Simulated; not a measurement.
# Infrared lines of LiF

Griceite (LiF), cubic, space group Fm3̄m (No. 225), with a = 3.905 Å. Zone-centre modes computed with LDA by linear response (a plane-wave cutoff of 1143 eV and 8 × 8 × 8 k-points). Each line is drawn with a width of 12 cm⁻¹, chosen for the plot; the lines are those of transverse modes, and the longitudinal ones of polar modes lie higher.

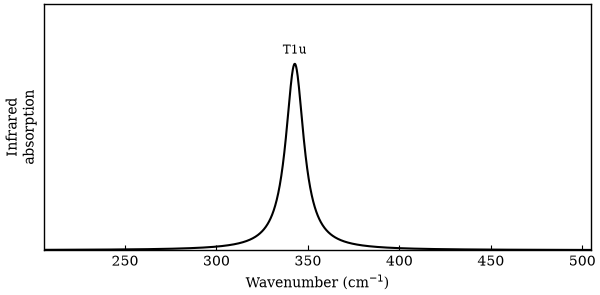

With two atoms in the primitive cell there are 3 optical modes. The two transverse ones lie at 342.8 cm⁻¹; the longitudinal one is lifted by its electric field. No mode appears in both spectra, as must be in a crystal with inversion symmetry. The vibrations raise the dielectric constant from 2.11 (electrons alone) to 8.12. By the Lyddane–Sachs–Teller relation the longitudinal partner of the single infrared mode then lies at 672 cm⁻¹.

Run time: 29 s on 2 threads of Intel Xeon Platinum 8375C at 2.90GHz (Ice Lake), shared host (DFPT phonons and Raman tensors, LDA, LiF, 2 atoms, k-mesh 8×8×8, cutoff 1142.9 eV).
